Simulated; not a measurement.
**Muon sites in YPO4**

Wanted: stable muon positions in YPO4, their energies and their couplings to electrons and nuclei. The muon is a hydrogen atom in the runs.

Main program and level: unnamed code; DFT, PBE, plane-wave PAW, PAW set soft_2, spin-polarised where the cell is neutral, scalar-relativistic.

The database entry behind the starting cell differs from later determinations by our own check (impure mineral, about 0.2 % long), so it need not match the best structure at ambient conditions.

## Step 1: Starting point

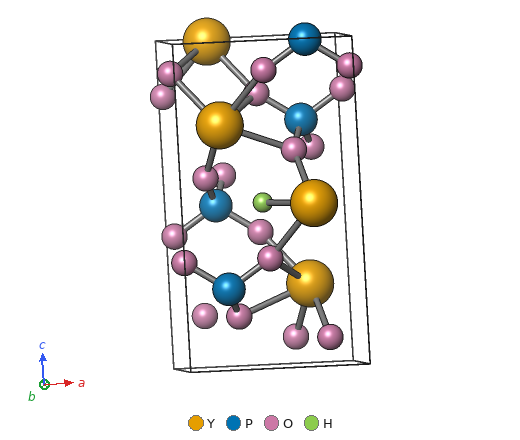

The starting structure, seen slightly off an axis (yttrium orange, phosphorus blue, oxygen pink, hydrogen green). Bonds to atoms that aren't drawn are left out. Some periodic images of atoms are drawn too.

The cell holds 25 atoms: 4 Y, 4 P, 16 O and 1 H. Its edges and angles: a = 5.732 Å, b = 5.732 Å, c = 9.751 Å, α = 90.0°, β = 90.0°, γ = 116.6°. It derives from YPO4 (Xenotime-(Y)). Nearest the centre at fractional (0.240, 0.767, 0.506): H25 at 0.00 Å, O12 at 1.89 Å, O14 at 1.93 Å, O23 at 1.96 Å, O21 at 2.00 Å, P8 at 2.31 Å, Y2 at 2.57 Å, O20 at 2.81 Å. The cell carries charge +1.

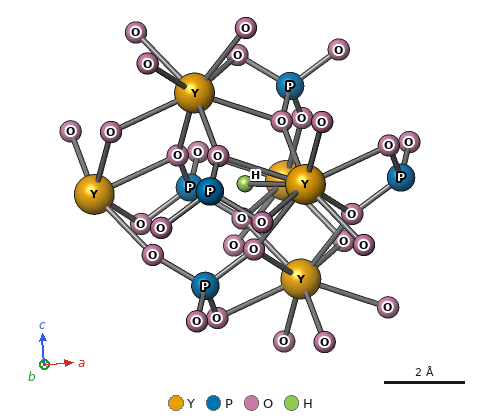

The atoms within 5 Å of the centre.

Coordinates:

```
Y P O H
1.0
     3.44735   -3.44735   -3.01380
    -3.44735    3.44735   -3.01380
     6.89470    6.89470    0.00000
Y P O H
4 4 16 1
Cartesian
  0.0000 0.0000 0.0000
  3.4474 3.4474 -3.0138
  3.4474 0.0000 -1.5069
  3.4474 6.8947 -1.5069
  0.0000 3.4474 -1.5069
  6.8947 3.4474 -1.5069
  0.0000 0.0000 -3.0138
  3.4474 3.4474 0.0000
  2.2428 3.4474 -5.0680
  5.6902 6.8947 -2.0542
  3.4474 -1.2045 -3.5611
  3.4474 5.6902 -3.5611
  1.2045 0.0000 -2.0542
  4.6519 3.4474 -5.0680
  3.4474 1.2045 -3.5611
  3.4474 8.0992 -3.5611
  -1.2045 3.4474 -2.4665
  5.6902 3.4474 -2.4665
  0.0000 1.2045 -3.9734
  3.4474 4.6519 -0.9596
  1.2045 3.4473 -2.4665
  8.0992 3.4474 -2.4665
  3.4474 2.2428 -0.9596
  6.8947 5.6902 -3.9734
  1.6722 5.3024 -3.0338
```

## Step 2: Start at (0.240, 0.767, 0.506), cell charge +1

The muon is put into a void, 1.89 Å from the nearest atom. The cell has one electron fewer, as for a bare positive muon.

File input.yaml:

```yaml
crystal:
  lattice:
    - [3.44735, -3.44735, -3.0138]
    - [-3.44735, 3.44735, -3.0138]
    - [6.8947, 6.8947, 0.0]
  atoms:
    - { symbol: "Y", position: [0.0, 0.0, 0.0] }
    - { symbol: "Y", position: [0.5, 0.5, 0.5] }
    - { symbol: "Y", position: [0.5, 0.0, 0.25] }
    - { symbol: "Y", position: [0.0, 0.5, 0.75] }
    - { symbol: P, position: [0.0, 0.5, 0.25] }
    - { symbol: P, position: [0.5, 0.0, 0.75] }
    - { symbol: P, position: [0.5, 0.5, 0.0] }
    - { symbol: P, position: [0.0, 0.0, 0.5] }
    - { symbol: O, position: [0.75345, 0.92815, 0.41265] }
    - { symbol: O, position: [0.25345, 0.42815, 0.91265] }
    - { symbol: O, position: [0.92815, 0.25345, 0.16265] }
    - { symbol: O, position: [0.42815, 0.75345, 0.66265] }
    - { symbol: O, position: [0.42815, 0.25345, 0.08735] }
    - { symbol: O, position: [0.92815, 0.75345, 0.58735] }
    - { symbol: O, position: [0.75345, 0.42815, 0.33735] }
    - { symbol: O, position: [0.25345, 0.92815, 0.83735] }
    - { symbol: O, position: [0.07185, 0.74655, 0.16265] }
    - { symbol: O, position: [0.57185, 0.24655, 0.66265] }
    - { symbol: O, position: [0.57185, 0.74655, 0.08735] }
    - { symbol: O, position: [0.07185, 0.24655, 0.58735] }
    - { symbol: O, position: [0.24655, 0.57185, 0.33735] }
    - { symbol: O, position: [0.74655, 0.07185, 0.83735] }
    - { symbol: O, position: [0.24655, 0.07185, 0.41265] }
    - { symbol: O, position: [0.74655, 0.57185, 0.91265] }
    - { symbol: H, position: [0.24006, 0.76658, 0.5058] }
total_charge: 1
kpoints:
  mp_grid: { grid: [2, 2, 1] }
scf:
  lower_state_search: "off"
  occupations: { method: fermi_dirac, width: 0.02 }
hamiltonian:
  xc: pbe
output:
  efg: { contact_densities: true, quadrupole_moments_barn: { O: -0.02558 } }
  forces: true
# [... lines on directions and stored grids left out ...]
relax:
  f_tol: 0.03
  max_steps: 35
```

Run with:

```
$ dft run input.yaml --threads 4 --pin off --max-ram 8192MiB --backend cpu --events-out ev --progress --plain --runs-dir out
```

Numbers of over 12 decimals in the logs are rounded to 6 here.

The program printed:

```text
Y: output.efg is read without spin–orbit coupling, which moves field gradients at and beside such atoms by some per cent and up to a factor of two; PAW files take it under magnetization.noncollinear and magnetization.spin_orbit
Engine: dft, aarch64-unknown-linux-gnu
Pseudopotentials: kind: paw
Pseudopotential: Y, paw, valence charge 11, recommended cutoff 420 eV (normal), Y.paw
Pseudopotential: P, paw, valence charge 5, recommended cutoff 420 eV (normal), P.paw
Pseudopotential: O, paw, valence charge 6, recommended cutoff 420 eV (normal), O.paw
Pseudopotential: H, paw, valence charge 1, recommended cutoff 420 eV (normal), H.paw
Functional definition: PBE
  parameter kappa = 0.804
  parameter beta = 0.066725
  exchange = pbe_x(kappa = kappa, mu = beta*pi^2/3)
  correlation = pbe_c(beta = beta)
Crystal: 25 atoms, lattice volume = 286.533 Å³
Basis set: ecut = 420 eV, 5575 PW (Γ), exchange–correlation on 80×80×144 points (8 copies of the dense FFT grid, shifted against one another)
Bands: 105, of which v1, the nominal top of the filled ones, is band 80 counted from 1 (79 counted from 0)
Symmetry: 1 space group operations
Space group: P1 (ITA 1), of the structure as read, at distance tolerance 6.6e-5 Å
k-points: 4
Non-local potential: Y, projectors of the file, l = 0: 3, l = 1: 2, l = 2: 2, l = 3: 1
Non-local potential: P, projectors of the file, l = 0: 2, l = 1: 2, l = 2: 2
Non-local potential: O, projectors of the file, l = 0: 2, l = 1: 2, l = 2: 1
Non-local potential: H, projectors of the file, l = 0: 2, l = 1: 1
PAW form: soft (Blöchl's): semilocal exchange-correlation on the pseudo side does not see the compensation charge
PAW one-centre angular grid: Y, 590 points (default); XC on 64 Gauss nodes
PAW one-centre angular grid: P, 110 points (default); XC on 64 Gauss nodes
PAW one-centre angular grid: O, 110 points (default); XC on 64 Gauss nodes
PAW one-centre angular grid: H, 110 points (default); XC on 64 Gauss nodes
Initial density: superposition of atomic densities (neutral atoms scaled as one to the charged cell's electrons: chi_scale 0, normalization atom), corrected by the library's trained network
Initial wavefunctions: pseudopotential atomic-orbital guess
Functional: x = pbe(κ = 0.804, μ = 0.219515), c = pbe(β = 0.066725)
SCF iter   1: F=—  HF=-27551.352992 eV  |F-HF|=—  |Δ(HF+E_count)|=         —  Δρ=1.90e-2  dr2=1.61e0  ethr=1.77e-3  ⟨swp⟩=6.0  Hψ=1884  notcnv=0  defer=30
preconditioner: auto → Resta (q_TF=auto, 2.476 Å⁻¹)  ε∞=3.6  [insulator: Δε(μ)=3.186 eV  Ē_g=16.684 eV  σ=0.020 eV  W_gap=1.00  n_scr=74 (ndim 8)  ℏωp=27.0 eV  f_vac=0.030  D(μ)=0.00/eV (n_scr^D=0)  ε∞_Penn≈3.6]
[...]
Fermi energy:    9.811634 eV
[...]
--- Forces (eV/Å), atoms counted from 1 ---
  atom   1  Y     -0.00239831    -0.00478170    -0.00119885
  atom   2  Y      0.00101966     0.00140708     0.00423953
  atom   3  Y      0.00694163     0.01069724    -0.00311358
  atom   4  Y     -0.01332048    -0.01508390     0.00133369
  atom   5  P      0.01645139     0.02705331     0.00779483
  atom   6  P     -0.02844844    -0.01891406    -0.00841533
  atom   7  P     -0.00846155    -0.01127633     0.00334355
  atom   8  P      0.00600323     0.00141711    -0.00851310
[...]
atom  22  O      0.00893426     0.00429382     0.00293164
  atom  23  O      0.00278498    -0.00400046     0.00353671
  atom  24  O      0.00276592     0.00781448     0.00178799
  atom  25  H      0.00651258     0.00795600    -0.00420927
  max |Σ_I F_I| component: 9.31e-5 eV/Å
--- PAW observables at the nuclei: V_zz in 10²¹ V/m², potentials from the cell's mean, atoms counted from 1 ---
[...]
atom  24  O  V_zz =    +8.973974   η = 0.2290   by run symmetry: allowed   C_q = -5.5506 MHz
            electrostatic potential = -623.871611 V   contact ρ = 2155.756337 e/Å³
  atom  25  H  V_zz =    +2.226281   η = 0.1600   by run symmetry: allowed
            electrostatic potential = -39.721504 V   contact ρ = 2.581317 e/Å³
--- Band table (eV) ---
  k-point 0: bands = [... 76 lower, 6.4384, 6.4475, 6.5877, 6.8628, 12.7578, 12.9789, 13.0142, 13.1438, ... 21 higher]
  k-point 1: bands = [... 76 lower, 6.4247, 6.6242, 6.6468, 6.8240, 13.0221, 13.1954, 13.3727, 13.4359, ... 21 higher]
  k-point 2: bands = [... 76 lower, 6.5512, 6.5960, 6.6761, 6.7062, 13.1293, 13.2760, 13.4079, 13.4890, ... 21 higher]
  k-point 3: bands = [... 76 lower, 6.2916, 6.3192, 6.3657, 6.4966, 12.8925, 13.0601, 13.4798, 13.5735, ... 21 higher]
--- Relaxed structure (12 steps of the walk, 11 accepted, 0 SCFs on fresh bases) ---
  F+E_penalty+E_count = -27553.60165256 eV   max|allowed force component| = 2.844e-2 eV/Å
  atoms:
    - { symbol: Y, position: [-0.00604646, -0.0083723, 0.00167768] }
    - { symbol: Y, position: [0.503624, 0.488860, 0.489733] }
    - { symbol: Y, position: [0.498640, -0.00850142, 0.242917] }
    - { symbol: Y, position: [-0.00837581, 0.492944, 0.752196] }
    - { symbol: P, position: [-0.0016138, 0.492474, 0.247569] }
    - { symbol: P, position: [0.493786, 0.017569, 0.752757] }
    - { symbol: P, position: [0.495576, 0.492013, -0.00270343] }
    - { symbol: P, position: [-0.00777331, -0.00568662, 0.503889] }
    - { symbol: O, position: [0.761674, 0.918589, 0.403310] }
    - { symbol: O, position: [0.256538, 0.416226, 0.900654] }
    - { symbol: O, position: [0.919743, 0.251168, 0.153623] }
    - { symbol: O, position: [0.405814, 0.795638, 0.629393] }
    - { symbol: O, position: [0.415023, 0.247608, 0.089394] }
    - { symbol: O, position: [0.901793, 0.753222, 0.599896] }
    - { symbol: O, position: [0.753274, 0.411296, 0.340307] }
    - { symbol: O, position: [0.249821, 0.909262, 0.841691] }
[...]
- { symbol: O, position: [0.250818, 0.556935, 0.331304] }
    - { symbol: O, position: [0.742954, 0.049643, 0.823618] }
    - { symbol: O, position: [0.257864, 0.037775, 0.434644] }
    - { symbol: O, position: [0.752491, 0.559518, 0.917695] }
    - { symbol: H, position: [0.350485, 0.876434, 0.549609] }
[key lines of the parts left out:]
SCF converged after 5 iterations
Free energy (F): -27553.601653 eV
```

The job ended after 33 s (4 threads of Arm Neoverse V1, shared host; peak memory 0.94 GiB).

Relaxation path:

```tsv
step	energy less that of the first step (eV)	largest force component (eV/Å)
1	0.0000	2.5538
2	-0.7804	1.5737
3	-1.2245	1.5364
4	-1.8021	2.2622
5	-2.1181	3.0872
6	-2.4995	1.3141
7	-2.6964	0.4819
8	-2.6347	1.0468
9	-2.7438	0.2612
10	-2.7613	0.0744
11	-2.7625	0.0521
12	-2.7627	0.0284
```

Relaxation step 8 was tried and not accepted.

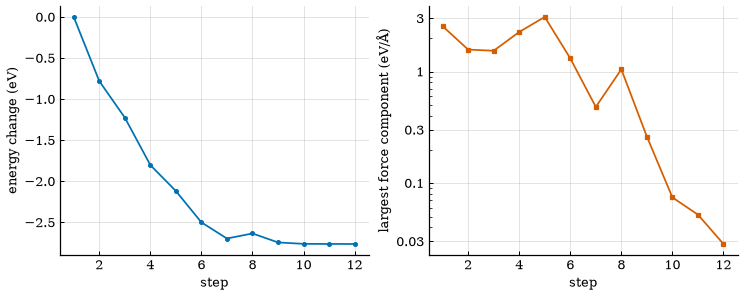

Energy and largest force along the relaxation.

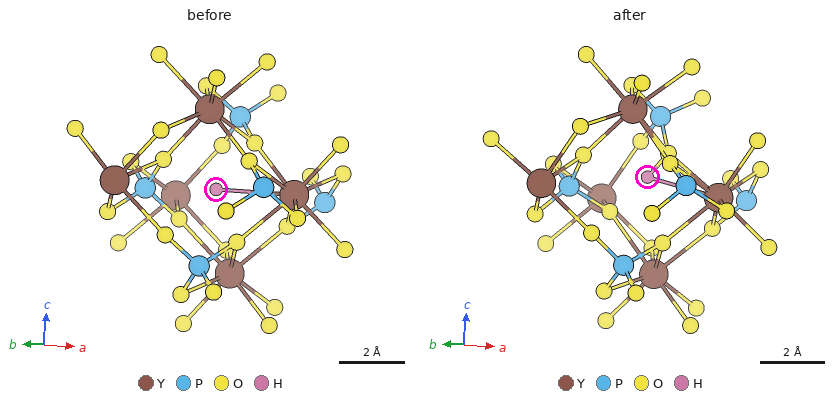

Before and after: the atoms that start within 5 Å of the centre. H25, which moves most, is ringed if it is among them.

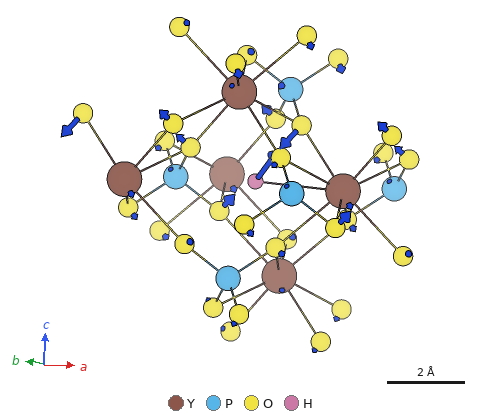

Displacements in the relaxation near the centre, exaggerated; the longest in the cell stands for 0.79 Å.

The atoms that moved most (Å):

```tsv
atom	dx	dy	dz	length
H25	0.304	0.300	-0.664	0.789
O12	-0.452	-0.007	-0.060	0.456
O23	0.308	-0.005	0.069	0.316
O18	-0.043	0.225	-0.036	0.232
O14	-0.004	0.177	0.080	0.194
O22	-0.031	-0.159	0.078	0.179
O10	-0.031	-0.134	0.027	0.141
O9	-0.003	-0.126	0.004	0.126
```

The relaxed structure:

```xyz
25
Lattice="3.4474 -3.4474 -3.0138 -3.4474 3.4474 -3.0138 6.8947 6.8947 0.0000" Properties=species:S:1:pos:R:3 pbc="T T T"
Y     0.0196    0.0035    0.0435
Y     3.4275    3.3257   -2.9911
Y     3.4231   -0.0735   -1.4772
Y     3.4579    6.9144   -1.4604
P     0.0036    3.4102   -1.4794
P     6.8317    3.5484   -1.5411
P    -0.0064   -0.0309   -2.9764
P     3.4670    3.4814    0.0406
O     2.2398    3.3216   -5.0640
O     5.6592    6.7602   -2.0276
O     3.3640   -1.2456   -3.5289
O     2.9956    5.6833   -3.6209
O     1.1935    0.0392   -1.9970
O     4.6483    3.6239   -4.9879
O     3.5252    1.1674   -3.5098
O     3.5299    8.0765   -3.4932
O    -1.1938    3.5091   -2.4570
O     5.6470    3.6723   -2.5023
O    -0.0811    1.1787   -3.9434
O     3.3404    4.6477   -0.9702
O     1.2290    3.3395   -2.4344
O     8.0687    3.2885   -2.3887
O     3.7555    2.2380   -0.8910
O     6.9925    5.6620   -3.9541
H     1.9763    5.6025   -3.6977
```

Nearest to the muon at the end: O 1.03 Å, O 1.68 Å, P 2.16 Å, O 2.38 Å, O 2.39 Å, P 2.47 Å. The second moment of the nuclear dipoles gives a zero-field width Δ of 0.088 μs⁻¹.

With ³¹P at 2.16 Å and ³¹P at 2.47 Å as the nearest spin-1/2 nuclei, the zero-field signal is simulated from their dipoles alone.

Zero field, powder, muon with the nuclei of the cluster table alone, static positions. Muon polarisation, P(t) against time:

```tsv
time (μs)	muon polarisation, P(t)
0	1
2	0.973
4	0.896
6	0.776
8	0.628
10	0.466
12	0.308
14	0.170
```

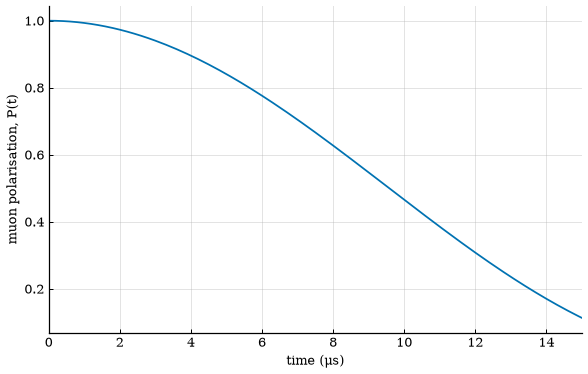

Muon polarisation, P(t), plotted against time.

The relaxation ends 111 meV an atom lower, with a largest force component of 0.028 eV/Å.

## Step 3: Start at (0.240, 0.767, 0.506), neutral cell

The muon is put into a void, 1.89 Å from the nearest atom. The cell keeps the electron, as for muonium.

Edit input.yaml of step 2 so:

```diff
@@ -30,4 +30,5 @@
     - { symbol: O, position: [0.74655, 0.57185, 0.91265] }
-    - { symbol: H, position: [0.24006, 0.76658, 0.5058] }
-total_charge: 1
+    - { symbol: H, position: [0.24006, 0.76658, 0.5058], spin: 0.8 }
+magnetization:
+  spin_polarized: true
 kpoints:
```

The program printed:

```text
[...]
Crystal: 25 atoms, lattice volume = 286.533 Å³
Basis set: ecut = 420 eV, 5575 PW (Γ), exchange–correlation on 80×80×144 points (8 copies of the dense FFT grid, shifted against one another)
Bands: 106, of which v1, the nominal top of the filled ones, is band 81 counted from 1 (80 counted from 0)
Symmetry: 1 space group operations
[...]
k-points: 4
[...]
Starting moments: Σ|m| = 0.8 μB on 1 of 25 sites
[...]
SCF iter   1: F=—  HF=-27550.906050 eV  |F-HF|=—  |Δ(HF+E_count)|=         —  Δρ=4.73e-2 (↑4.73e-2 ↓4.53e-2)  dr2=3.17e1  dr2_m=4.88e-2  M=1.000 μB ∫|m|=1.003 μB  β_m=1.00  ethr=3.10e-3  ⟨swp⟩=6.5  Hψ=3556  notcnv=0  defer=11
[...]
spin=Collinear: Resta preconditioning applied to the charge; magnetization (m = ρ↑ − ρ↓) channel mixes plain (no charge-response kernel on spin).
[...]
- { symbol: Y, position: [0.000631912, 0.504514, 0.751825] }
    - { symbol: P, position: [-0.00349512, 0.495872, 0.245106] }
    - { symbol: P, position: [0.504125, 0.00351932, 0.755404] }
    - { symbol: P, position: [0.497398, 0.502648, 0.000253408] }
    - { symbol: P, position: [-0.00402542, 0.004256, 0.500225] }
    - { symbol: O, position: [0.747138, 0.928437, 0.412605] }
    - { symbol: O, position: [0.247388, 0.428734, 0.914080] }
    - { symbol: O, position: [0.910908, 0.248188, 0.155616] }
    - { symbol: O, position: [0.444616, 0.745294, 0.679868] }
    - { symbol: O, position: [0.424508, 0.255295, 0.089186] }
    - { symbol: O, position: [0.925319, 0.757986, 0.589998] }
    - { symbol: O, position: [0.758051, 0.427632, 0.340198] }
    - { symbol: O, position: [0.251118, 0.932703, 0.838770] }
[...]
- { symbol: O, position: [0.254649, 0.555277, 0.320668] }
    - { symbol: O, position: [0.751839, 0.089085, 0.844867] }
    - { symbol: O, position: [0.242225, 0.075061, 0.410414] }
    - { symbol: O, position: [0.744731, 0.575572, 0.911293] }
    - { symbol: H, position: [0.267812, 0.737023, 0.499979] }
[key lines of the parts left out:]
SCF converged after 4 iterations
Magnetization: 1.0000 μB (81.0000 up, 80.0000 down)
Free energy (F): -27542.010356 eV
Fermi energy:    9.720508 eV
```

The job ended after 31 s (4 threads; peak memory 1 GiB).

The steps of the relaxation:

```tsv
step	energy less that of the first step (eV)	largest force component (eV/Å)
1	0.0000	1.0135
2	-0.3572	0.3521
3	-0.3998	0.2495
4	-0.4082	0.1570
5	-0.4144	0.0136
6	-0.4144	0.0138
```

The atoms that moved most (Å):

```tsv
atom	dx	dy	dz	length
H25	0.157	-0.238	0.005	0.285
O12	0.204	0.034	-0.025	0.208
O21	-0.030	-0.200	0.026	0.204
O22	0.011	0.093	-0.068	0.116
O11	-0.090	-0.007	0.068	0.113
P6	0.039	0.035	-0.023	0.058
P5	-0.032	-0.036	0.023	0.053
O14	-0.007	0.044	-0.005	0.045
```

The relaxed structure:

```xyz
25
Lattice="3.4474 -3.4474 -3.0138 -3.4474 3.4474 -3.0138 6.8947 6.8947 0.0000" Properties=species:S:1:pos:R:3 pbc="T T T"
Y    -0.0091    0.0129   -0.0002
Y     3.4369    3.4607   -3.0145
Y     3.4248    0.0042   -1.4915
Y     3.4465    6.9207   -1.5224
P    -0.0316    3.4114   -1.4839
P     6.9340    3.4825   -1.5299
P    -0.0164    0.0198   -3.0139
P     3.4203    3.4774   -0.0007
O     2.2198    3.4698   -5.0498
O     5.6771    6.9275   -2.0377
O     3.3575   -1.2117   -3.4933
O     3.6509    5.7240   -3.5862
O     1.1982    0.0316   -2.0488
O     4.6447    3.4910   -5.0731
O     3.4846    1.2065   -3.5734
O     3.4334    8.1327   -3.5678
O    -1.2343    3.4646   -2.4600
O     5.6916    3.4135   -2.4543
O    -0.0291    1.2210   -3.9901
O     3.4274    4.6782   -0.9791
O     1.1745    3.2473   -2.4410
O     8.1098    3.5404   -2.5344
O     3.4059    2.2534   -0.9562
O     6.8662    5.6999   -3.9791
H     1.8297    5.0647   -3.0284
```

Nearest to the muon at the end: O 2.02 Å, O 2.02 Å, O 2.19 Å, O 2.20 Å, Y 2.27 Å, O 2.60 Å. The cell keeps 1.00 μB; muon coupling A_iso 4146 MHz.

(Continued in part 2 of 2.)

[Logs are printed without paths, hosts, clocks, repeated set-up lines and the standing remarks that a program may print on its own settings, such as how far it seeks lower states.]

[Hosts, paths, dates, database ids (printed as entryN), source tags and the programs' standing remarks are cut or masked in the printed files.]
